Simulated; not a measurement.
# Relaxation around a Pt interstitial in Rb₂PtF₆

A Pt interstitial in Rb₂PtF₆, a crystal with space group P3̄m1: neutral, in a supercell of 55 atoms. The atoms were relaxed with PBEsol.

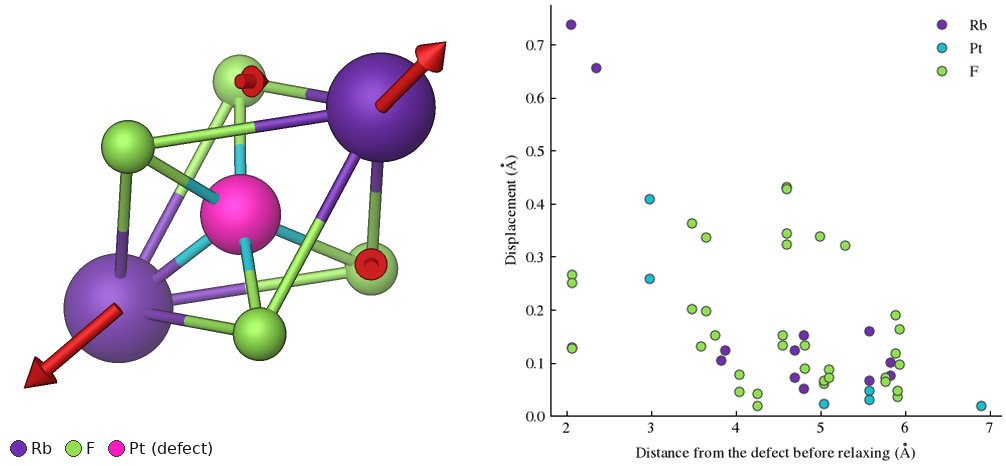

Left: the surroundings of the defect before relaxing, with arrows 2 times as long as the displacements. Right: how far each other atom moves.

The nearest neighbours of the Pt atom are one Rb and four F. Their distance from it grows from 2.05 to 2.24 Å on average. They don't all do so alike: afterwards they lie between 2.08 and 2.89 Å away. One Rb from farther out comes as near as that, 2.89 Å away. Pt itself leaves the site's centre by 0.17 Å. The largest displacement of another atom is 0.74 Å; beyond 4.8 Å, half the shortest distance between a defect and its periodic image, no atom moves by more than 0.34 Å.

Cost of the run (relaxation of atoms, PBEsol, Rb12Pt7F36, 55 atoms, k-mesh 1×1×1, cutoff 420 eV): 3.2 min of wall time on 4 threads of Arm Neoverse V1, shared host.
